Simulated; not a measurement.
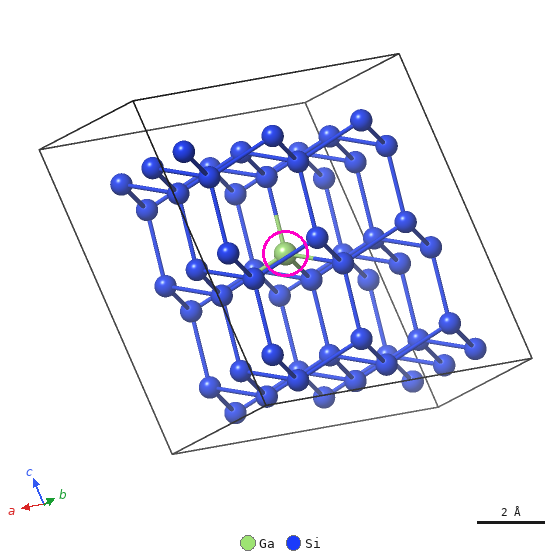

Ball-and-stick representation of a periodic structure, projected from a general direction. The box is the supercell; atoms on or close to its faces, edges and corners are drawn wherever they repeat. The host is Si, in a cell of 54 sites, and the cell is neutral. A ring marks the defect's site.

> Identify the point defect.

Gallium on a silicon site (a substitutional impurity). It is bonded to four Si in a tetrahedral arrangement at about 2.4 Å.

Calculation details: unnamed code, DFT PBE, scalar-relativistic, plane waves, PAW; a cutoff energy of 420 eV, k-grid 2×2×2, Gaussian smearing of 0.01 eV, collinear spins.

> Does the cell have a net magnetic moment?

Yes, a net moment of 0.2 μB per cell in this solution, though bands are partly filled on the k-mesh, so it needn't be a moment of the defect.

The atoms were relaxed in the host's cell with DFT PBE, scalar-relativistic, plane waves, PAW.

The PBE relaxation behind this (54 atoms in its input) took 22 min of wall time on 8 threads of AMD EPYC (Zen 3), with a peak memory of 8.4 GiB. The machine was shared with other jobs. The program was a development build.
